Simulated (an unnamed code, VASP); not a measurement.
**CdS in two plane-wave programs**

Wanted: the spread between two codes on one cell, functional and k mesh.

Method: plane waves, with VASP 6.6.1 beside it; band structure at PBE, band structure at r2SCAN and band structure at r2SCAN, spin-orbit coupling, in the unnamed code.

## Step 1: Set-up

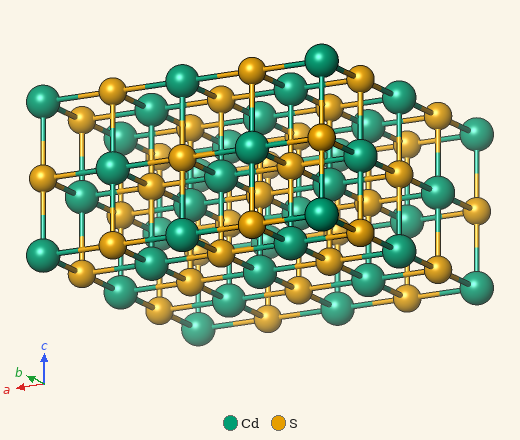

The starting structure, seen from a free direction (cadmium teal, sulfur orange). 2×2×1 cells are drawn. This picture shows the conventional cell, with its axes. Some periodic images of atoms are drawn too.

Structure file:

```xyz
2
Lattice="0.0000 2.7532 2.7532 2.7532 0.0000 2.7532 2.7532 2.7532 0.0000" Properties=species:S:1:pos:R:3 pbc="T T T"
Cd    0.0000    0.0000    0.0000
S     2.7532    2.7532    2.7532
```

## Step 2: VASP: band structure, PBE

The same path points are solved in both programs, so levels can be compared one by one.

Lines of VASP's logs that name or quote its potential files are left out.

Contents of INCAR:

```
SYSTEM = CdS
PREC = Accurate
ENCUT = 350
EDIFF = 1E-06
NELM = 100
ISMEAR = 0
SIGMA = 0.03
LREAL = .FALSE.
ALGO = Normal
GGA = PE
NBANDS = 21
LORBIT = 11
LWAVE = .FALSE.
LCHARG = .FALSE.
KPAR = 4
LASPH = .TRUE.
```

Contents of POSCAR:

```
CdS
1.0
    0.0000000000      2.7532440000      2.7532440000
    2.7532440000      0.0000000000      2.7532440000
    2.7532440000      2.7532440000      0.0000000000
Cd S
1 1
Direct
    0.0000000000      0.0000000000      0.0000000000
    0.5000000000      0.5000000000      0.5000000000
```

Contents of KPOINTS:

```
Automatic mesh
0
Gamma
6 6 6
0 0 0
```

Contents of KPOINTS_OPT:

```
Line mode
10
Line-mode
Reciprocal
  0.00000000   0.00000000   0.00000000 GAMMA
  0.50000000   0.00000000   0.50000000 X

  0.50000000   0.00000000   0.50000000 X
  0.50000000   0.25000000   0.75000000 W

  0.50000000   0.25000000   0.75000000 W
  0.37500000   0.37500000   0.75000000 K

  0.37500000   0.37500000   0.75000000 K
  0.00000000   0.00000000   0.00000000 GAMMA

  0.00000000   0.00000000   0.00000000 GAMMA
  0.50000000   0.50000000   0.50000000 L

  0.50000000   0.50000000   0.50000000 L
  0.62500000   0.25000000   0.62500000 U

  0.62500000   0.25000000   0.62500000 U
  0.50000000   0.25000000   0.75000000 W

  0.50000000   0.25000000   0.75000000 W
  0.50000000   0.50000000   0.50000000 L

  0.50000000   0.50000000   0.50000000 L
  0.37500000   0.37500000   0.75000000 K

  0.62500000   0.25000000   0.62500000 U
  0.50000000   0.00000000   0.50000000 X
```

Potentials, in the order of the species: Cd and S (PBE family, release 64).

On the command line:

```sh
$ mpirun -np 4 vasp_std
```

Numbers of over 12 decimals in the logs are rounded to 6 here.

Log:

```text
[banner, memory and clock lines left out]
running    4 mpi-ranks, on    1 nodes
 distrk:  each k-point on    1 cores,    4 groups
 distr:  one band on    1 cores,    1 groups

 POSCAR found type information on POSCAR CdS
 POSCAR found :  2 types and       2 ions
 LDA part: xc-table for (Slater+PW92), standard interpolation
 POSCAR, INCAR and KPOINTS ok, starting setup
 FFT: planning ... GRIDC
 FFT: planning ... GRID_SOFT
 FFT: planning ... GRID
 WAVECAR not read
 entering main loop
       N       E                     dE             d eps       ncg     rms          rms(c)
DAV:   1     0.895774550139E+02    0.89577E+02   -0.71414E+03   712   0.585E+02
DAV:   2    -0.313183398886E+01   -0.92709E+02   -0.86148E+02   785   0.184E+02
DAV:   3    -0.644432415368E+01   -0.33125E+01   -0.32954E+01   792   0.362E+01
DAV:   4    -0.645682343715E+01   -0.12499E-01   -0.12498E-01   742   0.221E+00
DAV:   5    -0.645689032311E+01   -0.66886E-04   -0.66886E-04   805   0.155E-01    0.730E+00
DAV:   6    -0.589514187221E+01    0.56175E+00   -0.53335E-01   847   0.848E+00    0.625E+00
DAV:   7    -0.586800321143E+01    0.27139E-01   -0.14677E-01   788   0.215E+00    0.318E+00
DAV:   8    -0.586629012595E+01    0.17131E-02   -0.14690E-02   742   0.113E+00    0.281E-01
DAV:   9    -0.586618174861E+01    0.10838E-03   -0.84277E-04   820   0.356E-01    0.598E-02
DAV:  10    -0.586623602404E+01   -0.54275E-04   -0.15397E-04   752   0.109E-01    0.552E-02
DAV:  11    -0.586625565482E+01   -0.19631E-04   -0.35734E-05   777   0.398E-02    0.163E-02
DAV:  12    -0.586625509992E+01    0.55491E-06   -0.97536E-07   668   0.567E-03
   1 F= -.58662551E+01 E0= -.58662551E+01  d E =-.543561E-10
 Start KPOINTS_OPT (optional k-point list driver)
k-point batch [1-16\100]
       N       E                     dE             ncg
DAV:   1     0.591665773155E+03   -0.52072E+04      696
DAV:   2    -0.941935179079E+03   -0.15336E+04      752
DAV:   3    -0.996039818194E+03   -0.54105E+02      810
DAV:   4    -0.996221203898E+03   -0.18139E+00      792
DAV:   5    -0.996222180467E+03   -0.97657E-03      816
DAV:   6    -0.996222188089E+03   -0.76225E-05      816
DAV:   7    -0.996222188154E+03   -0.64794E-07      649
[...]
k-point batch [97-100\100]
       N       E                     dE             ncg
DAV:   1     0.660414183535E+04   -0.21551E+04      192
DAV:   2     0.626476091726E+04   -0.33938E+03      199
DAV:   3     0.625355718315E+04   -0.11204E+02      208
DAV:   4     0.625351931961E+04   -0.37864E-01      198
DAV:   5     0.625351909290E+04   -0.22671E-03      198
DAV:   6     0.625351909088E+04   -0.20160E-05      217
DAV:   7     0.625351909086E+04   -0.18058E-07      161
```

OUTCAR, selected parts (step 2):

```text
ion  position               nearest neighbor table
   1  0.000  0.000  0.000-   2 2.75   2 2.75   2 2.75   2 2.75   2 2.75   2 2.75
   2  0.500  0.500  0.500-   1 2.75   1 2.75   1 2.75   1 2.75   1 2.75   1 2.75

  LATTYP: Found a face centered cubic cell.
 ALAT       =     5.5064880000

 Subroutine GETGRP returns: Found 48 space group operations
 (whereof 48 operations were pure point group operations)

The static configuration has the point symmetry O_h .

 Found     16 irreducible k-points:

   k-points           NKPTS =     16   k-points in BZ     NKDIM =     16   number of bands    NBANDS=     21

   dimension x,y,z NGX =    24 NGY =   24 NGZ =   24
   dimension x,y,z NGXF=    48 NGYF=   48 NGZF=   48

   ENCUT  =  350.0 eV  25.72 Ry    5.07 a.u.   5.94  5.94  5.94*2*pi/ulx,y,z

   NELECT =      18.0000    total number of electrons

 k-points in reciprocal lattice and weights: Automatic mesh
   0.00000000  0.00000000  0.00000000       0.005
   0.16666667  0.00000000  0.00000000       0.037
   0.33333333  0.00000000  0.00000000       0.037
   0.50000000  0.00000000  0.00000000       0.019
   0.16666667  0.16666667  0.00000000       0.028
   0.33333333  0.16666667  0.00000000       0.111
   0.50000000  0.16666667  0.00000000       0.111
  -0.33333333  0.16666667  0.00000000       0.111
  -0.16666667  0.16666667  0.00000000       0.056
[...]
-0.33333333  0.33333333  0.16666667       0.111
  -0.33333333  0.50000000  0.16666667       0.056

 average (electrostatic) potential at core
       1 -38.1178       2 -87.7444

 E-fermi :   2.8448

 k-point     1 :       0.0000    0.0000    0.0000
  band No.  band energies     occupation
    ...
      5      -4.8478      2.00000
      6      -4.8478      2.00000
      7       2.0235      2.00000
      8       2.0235      2.00000
      9       2.0235      2.00000
     10       3.5463      0.00000
     11      11.9525      0.00000
     12      11.9525      0.00000
     13      11.9525      0.00000
     14      14.0303      0.00000
    ...

 k-point     2 :       0.1667    0.0000    0.0000
  band No.  band energies     occupation
    ...
      5      -4.8005      2.00000
      6      -4.8005      2.00000
      7       0.3544      2.00000
      8       2.1810      2.00000
      9       2.1810      2.00000
     10       5.1863      0.00000
     11      10.2552      0.00000
     12      11.1632      0.00000
     13      11.1632      0.00000
     14      13.0123      0.00000
    ...

 k-point     3 :       0.3333    0.0000    0.0000
  band No.  band energies     occupation
    ...
      5      -4.7035      2.00000
      6      -4.7035      2.00000
      7      -1.3655      2.00000
      8       2.5258      2.00000
      9       2.5258      2.00000
     10       6.3118      0.00000
     11       9.2694      0.00000
     12       9.3649      0.00000
     13       9.3649      0.00000
     14      13.8022      0.00000
    ...

  Total       -0.1366212     -0.1366212     -0.1366212     -0.0000000      0.0000000     -0.0000000
  in kB       -5.2440228     -5.2440228     -5.2440228     -0.0000000      0.0000000     -0.0000000
  external PRESSURE =      -5.2440228 kB  Pullay stress =       0.0000000 kB

  energy-cutoff  :      350.00
  volume of cell :       41.74
      direct lattice vectors                 reciprocal lattice vectors
     0.000000000  2.753244000  2.753244000    -0.181603955  0.181603955  0.181603955
     2.753244000  0.000000000  2.753244000     0.181603955 -0.181603955  0.181603955
     2.753244000  2.753244000  0.000000000     0.181603955  0.181603955 -0.181603955

 POSITION                                       TOTAL-FORCE (eV/Angst)
 -----------------------------------------------------------------------------------
      0.00000      0.00000      0.00000         0.000000     -0.000000     -0.000000
      2.75324      2.75324      2.75324        -0.000000      0.000000      0.000000
 -----------------------------------------------------------------------------------
    total drift:                                0.000000     -0.000000     -0.000000

  FREE ENERGIE OF THE ION-ELECTRON SYSTEM (eV)
  ---------------------------------------------------
  free  energy   TOTEN  =        -5.8662550999 eV

  energy  without entropy=       -5.8662550999  energy(sigma->0) =       -5.86625510

 total charge
# of ion       s       p       d       tot
------------------------------------------
    1        0.371   0.239   9.569  10.179
    2        1.340   2.366   0.000   3.705
--------------------------------------------------
tot          1.711   2.604   9.569  13.884

[... 3 further parts left out ...]
```

The run ends at a pressure of -0.52 GPa.

## Step 3: unnamed code: band structure, PBE

The unnamed code runs on its default PAW (the set named soft_2) files.

The same cell, functional, mesh and smearing now go to the unnamed code, which takes its cutoff from its data sets.

Contents of input.yaml:

```yaml
crystal:
  lattice:
    - [0.0, 2.753244, 2.753244]
    - [2.753244, 0.0, 2.753244]
    - [2.753244, 2.753244, 0.0]
  atoms:
    - { symbol: Cd, position: [0.0, 0.0, 0.0] }
    - { symbol: S, position: [0.5, 0.5, 0.5] }
hamiltonian:
  xc: pbe
  pseudopotentials: { kind: paw }
kpoints:
  mp_grid: { grid: [6, 6, 6] }
  band_path:
    path:
      - [0.0, 0.0, 0.0]
      - [0.16667, 0.0, 0.16667]
      - [0.33333, 0.0, 0.33333]
      - [0.5, 0.0, 0.5]
      - [0.5, 0.08333, 0.58333]
      - [0.5, 0.19444, 0.69444]
      - [0.5, 0.25, 0.75]
      - [0.45833, 0.29167, 0.75]
      - [0.40278, 0.34722, 0.75]
      - [0.375, 0.375, 0.75]
      - [0.20833, 0.20833, 0.41667]
      - [0.08333, 0.08333, 0.16667]
      - [0.0, 0.0, 0.0]
      - [0.22222, 0.22222, 0.22222]
      - [0.38889, 0.38889, 0.38889]
      - [0.51389, 0.47222, 0.51389]
      - [0.55556, 0.38889, 0.55556]
      - [0.61111, 0.27778, 0.61111]
      - [0.61111, 0.25, 0.63889]
      - [0.56944, 0.25, 0.68056]
      - [0.51389, 0.25, 0.73611]
      - [0.5, 0.27778, 0.72222]
      - [0.5, 0.38889, 0.61111]
      - [0.5, 0.47222, 0.52778]
      - [0.48611, 0.48611, 0.52778]
      - [0.43056, 0.43056, 0.63889]
      - [0.38889, 0.38889, 0.72222]
      - [0.59722, 0.19444, 0.59722]
      - [0.55556, 0.11111, 0.55556]
      - [0.5, 0.0, 0.5]
    npoints: 1
scf:
  occupations: { method: gaussian, width: 0.03 }
  n_extra_bands: 7
output:
  forces: true
  stress: true
  eigenvalues: true
```

On the command line:

```sh
$ dft run input.yaml --threads 2 --pin off --max-ram 4608MiB --backend cpu --events-out ev --progress --plain --runs-dir out
```

Log:

```text
scf.n_extra_bands = 7 over 13 filled bands (N_el = 26.0): the run solves 20 bands
Engine: dft, aarch64-unknown-linux-gnu
Pseudopotentials: kind: paw
Pseudopotential: Cd, paw, valence charge 20, recommended cutoff 420 eV (normal), Cd.paw
Pseudopotential: S, paw, valence charge 6, recommended cutoff 420 eV (normal), S.paw
Functional definition: PBE
  parameter kappa = 0.804
  parameter beta = 0.066725
  exchange = pbe_x(kappa = kappa, mu = beta*pi^2/3)
  correlation = pbe_c(beta = beta)
Crystal: 2 atoms, lattice volume = 41.741 Å³
Basis set: ecut = 420 eV, 869 PW (Γ), exchange–correlation on 54×54×54 points (8 copies of the dense FFT grid, shifted against one another)
Bands: 20, of which v1, the nominal top of the filled ones, is band 13 counted from 1 (12 counted from 0)
Symmetry: 48 space group operations
Space group: Fm-3m (ITA 225), of the structure as read, at distance tolerance 3.5e-5 Å
k-points: 16 of 216
Non-local potential: Cd, projectors of the file, l = 0: 3, l = 1: 2, l = 2: 2, l = 3: 1
Non-local potential: S, projectors of the file, l = 0: 2, l = 1: 2, l = 2: 2
PAW form: soft (Blöchl's): semilocal exchange-correlation on the pseudo side does not see the compensation charge
PAW one-centre angular grid: Cd, 590 points (default); XC on 64 Gauss nodes
PAW one-centre angular grid: S, 110 points (default); XC on 64 Gauss nodes
Initial density: superposition of atomic densities (neutral atoms: chi_scale 0, normalization atom), corrected by the library's trained network
Initial wavefunctions: pseudopotential atomic-orbital guess
Functional: x = pbe(κ = 0.804, μ = 0.219515), c = pbe(β = 0.066725)
SCF iter   1: F=—  HF=-9157.551258 eV  |F-HF|=—  |Δ(HF+E_count)|=         —  Δρ=1.30e-3  dr2=9.86e-4  ethr=1.77e-3  ⟨swp⟩=4.9  Hψ=1489  notcnv=0  defer=1
preconditioner: auto → none  [insulator: Δε(μ)=0.277 eV  Ē_g=15.087 eV  σ=0.030 eV  W_gap=1.00  n_scr=14 (ndim 8)  ℏωp=24.4 eV  f_vac=0.007  D(μ)=0.00/eV (n_scr^D=0)  ε∞_Penn≈3.6]
SCF iter   2: F=—  HF=-9157.551846 eV  |F-HF|=—  |Δ(HF+E_count)|=   5.87e-4  Δρ=5.28e-4  dr2=1.19e-4  ethr=3.79e-6  ⟨swp⟩=2.2  Hψ=600  notcnv=0  defer=28
SCF iter   3: F=—  HF=-9157.551857 eV  |F-HF|=—  |Δ(HF+E_count)|=   1.11e-5  Δρ=2.21e-4  dr2=1.58e-5  ethr=4.58e-7  ⟨swp⟩=2.3  Hψ=402  notcnv=0  defer=28
SCF iter   4: F=—  HF=-9157.551884 eV  |F-HF|=—  |Δ(HF+E_count)|=   2.77e-5  Δρ=1.10e-4  dr2=3.29e-6  ethr=6.09e-8  ⟨swp⟩=2.0  Hψ=392  notcnv=0  defer=28
SCF iter   5: F=—  HF=-9157.551885 eV  |F-HF|=—  |Δ(HF+E_count)|=   7.54e-7  Δρ=1.76e-5  dr2=1.02e-7  ethr=1.27e-8  ⟨swp⟩=2.5  Hψ=497  notcnv=0  defer=28
SCF iter   6: F=-9157.551885 eV  HF=-9157.551885 eV  |F-HF|=8.53e-9  |Δ(HF+E_count)|=   5.82e-8  Δρ=4.87e-6  dr2=1.26e-8  ethr=3.85e-10  ⟨swp⟩=8.1  Hψ=1446  notcnv=0
SCF 1 converged in 6 iterations: F = -9157.551885 eV  dr2 = 1.26e-8
  greatest PAW one-centre occupation: 1.000 electrons in one spin orbital (limit 2), on the Cd atom at site 0 (counted from 0), in its partial waves of l = 0
NSCF: frozen V_eff on 30 k-points
SCF converged after 6 iterations
Free energy (F): -9157.551885 eV
Harris-Foulkes:  -9157.551885 eV  (|F-HF|=8.53e-9)
Internal energy: -9157.551885 eV  (E = F + TS)
E sigma→0 (E₀):  -9157.551885 eV
Fermi energy:    9.509045 eV
--- Per-component energies (eV) ---
  E_band       = -446.952366
  E_kinetic    = 610.961930
  E_local      = -3570.065410  (includes V_loc(G=0)·N_el)
  E_nonlocal   = 63.100770
  E_hartree    = 1652.197657
  E_xc         = -273.347143
  E_vxc        = -308.425268  (∫ρ·V_xc dr)
  E_paw        = -4684.712388  (= ΣΔE_a)
  E_vpaw       = -546.920242  (= ΣTr[D̂ρ^β])
  E_aug_tail   = 0.000016  (compensation charges beyond the density's cutoff)
  E_ewald      = -2955.687317
  E_smearing   = -0.000000  (= −TS)
  E_closure    = -0.000000  (closes the sum)
  Σ components = -9157.551885   (vs F -9157.551885, Δ=0.00e0)
--- Forces (eV/Å), atoms counted from 1 ---
  atom   1  Cd    -0.00000000     0.00000000    -0.00000000
  atom   2  S      0.00000000    -0.00000000     0.00000000
  max |Σ_I F_I| component: 2.89e-30 eV/Å
--- Stress (GPa, compression-positive) ---
       -0.421316      -0.000000       0.000000
        0.000000      -0.421316      -0.000000
       -0.000000      -0.000000      -0.421316
  P = ⅓ Tr σ = -0.4213 GPa (-4.213 kbar)
--- Band table (eV; the first three rows and the last of 16) ---
  k-point 0: bands = [... 9 lower, 1.7994, 8.6638, 8.6638, 8.6638, 10.2142, 18.5505, 18.5505, 18.5505, ... 3 higher]
  k-point 1: bands = [... 9 lower, 1.8465, 7.0070, 8.8255, 8.8255, 11.8491, 16.8641, 17.7788, 17.7788, ... 3 higher]
  k-point 2: bands = [... 9 lower, 1.9433, 5.2938, 9.1788, 9.1788, 12.9661, 15.9099, 15.9903, 15.9903, ... 3 higher]
  k-point 15: bands = [... 9 lower, 2.5585, 5.7819, 6.7112, 6.7859, 11.7463, 16.1659, 17.2527, 17.9194, ... 3 higher]
```

It took 1.6 s on 2 threads of Arm Neoverse N1, shared host; peak memory 0.26 GiB; 2.7 s of CPU time.

Reading the cycles: dr2 is the Hartree energy of the density residual (eV), the measure of convergence; HF is the Harris–Foulkes estimate of the energy, which meets the free energy F at convergence.

## Step 4: Differences

Known differences besides the PAW data sets themselves: the data sets hold 26 valence electrons in the unnamed code (default PAW (the set named soft_2) files) and 18 in VASP; the cutoff is 420 eV in the unnamed code and 350 eV in VASP. Total energies have different zeros and are not compared.

Both answers:

```tsv
quantity	unnamed code	VASP	difference
pressure (GPa)	-0.42	-0.52	+0.10
gap over the path points (eV)	0.254	0.237	+0.017
```

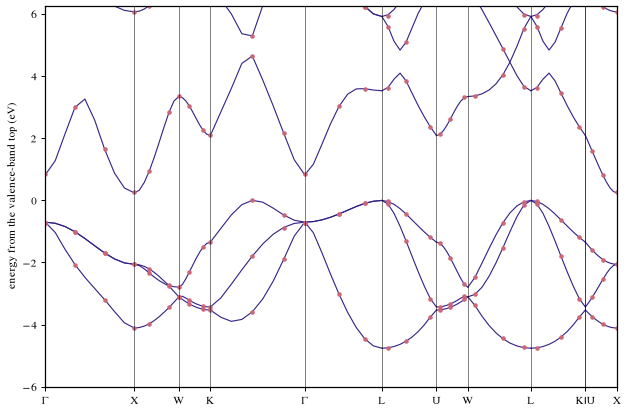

Bands from VASP (lines) and levels from the unnamed code (dots). Dots without a line are higher empty bands that the VASP plot leaves out.

Levels at points of the path, from each program's valence-band top (eV; 4 filled, then empty):

```tsv
k (reciprocal lattice)	unnamed code	VASP
0.000 0.000 0.000	-7.58 -0.72 -0.72 -0.72 0.83 9.17 9.17	-7.58 -0.70 -0.70 -0.70 0.82 9.22 9.22
0.167 0.000 0.167	-7.53 -2.07 -1.02 -1.02 3.00 6.93 7.69	-7.53 -2.07 -1.01 -1.01 2.99 6.95 7.74
0.333 0.000 0.333	-7.41 -3.19 -1.70 -1.70 1.65 6.46 7.88	-7.40 -3.20 -1.70 -1.70 1.64 6.48 7.88
0.500 0.000 0.500	-6.68 -4.10 -2.06 -2.06 0.25 6.05 9.70	-6.67 -4.11 -2.06 -2.06 0.24 6.07 9.73
0.500 0.083 0.583	-6.74 -3.97 -2.34 -2.21 0.94 6.24 9.36	-6.73 -3.98 -2.34 -2.21 0.93 6.26 9.40
0.500 0.194 0.694	-6.84 -3.44 -2.76 -2.74 2.84 7.03 7.28	-6.83 -3.45 -2.76 -2.74 2.83 7.07 7.29
0.500 0.250 0.750	-6.86 -3.10 -3.10 -2.79 3.35 6.67 7.60	-6.85 -3.11 -3.11 -2.80 3.34 6.68 7.65
0.458 0.292 0.750	-6.88 -3.33 -3.21 -2.30 3.04 6.71 7.51	-6.88 -3.34 -3.22 -2.31 3.03 6.74 7.55
0.403 0.347 0.750	-6.94 -3.50 -3.40 -1.50 2.25 6.58 8.44	-6.93 -3.51 -3.41 -1.50 2.24 6.62 8.46
0.375 0.375 0.750	-6.95 -3.52 -3.43 -1.35 2.10 6.56 8.54	-6.94 -3.53 -3.43 -1.35 2.08 6.59 8.60
```

Among the levels compared (up to four filled and three empty ones at each point), filled levels agree within 14 meV and empty ones within 56 meV. The unnamed code's pressure holds a Pulay correction of 0.04 GPa; VASP's holds none.

## Step 5: Looking for the cause

An all-electron run, which needs no data sets, serves as referee.

```tsv
run	difference in gap over the path points (eV)
as above	0.017
The unnamed code's all-electron LAPW method	0.018
```

The further unnamed-code run took 7.2 s on 2 threads of Arm Neoverse N1, shared host.

(Continued in part 2 of 2.)

[Lines on the potential files, build, host, timing and source positions are cut from VASP's logs without a mark.]

[Logs are printed without paths, hosts, clocks, repeated set-up lines and the standing remarks that a program may print on its own settings, such as how far it seeks lower states.]

[Hosts, paths, dates, database ids (printed as entryN), source tags and the programs' standing remarks are cut or masked in the printed files.]
